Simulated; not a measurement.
# Magnetic order in a calculation of EuPtAs

EuPtAs (space group I4₁md, No. 109). Collinear spins, LDA+U. Arrows show the moments; their direction in space is only a way to draw them. Other atoms are drawn small. Thin lines mark a cell that repeats in the calculation.

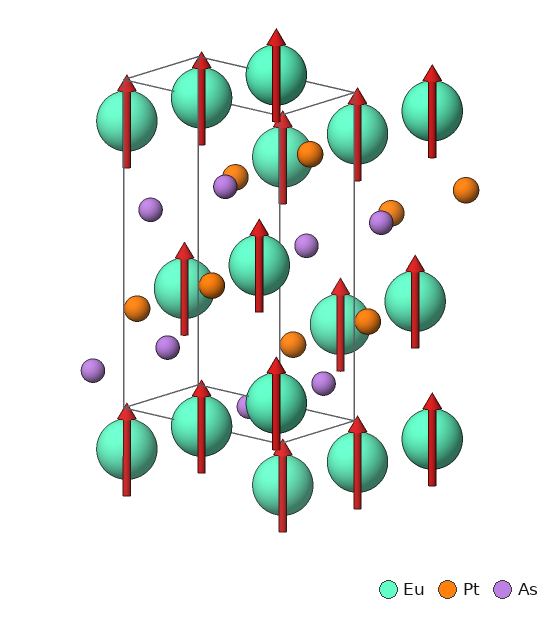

The Eu atoms carry 6.89 μB each, as the program attributes them to the atoms. All Eu moments point the same way: the order is ferromagnetic. Whether this order is the lowest in energy takes runs of other orders to tell.

Run time: 4.7 min on 4 threads of Arm Neoverse V1, shared host (SCF, LDA+U, spin-polarised, EuAsPt, 6 atoms, k-mesh 12×12×12, cutoff 420 eV).
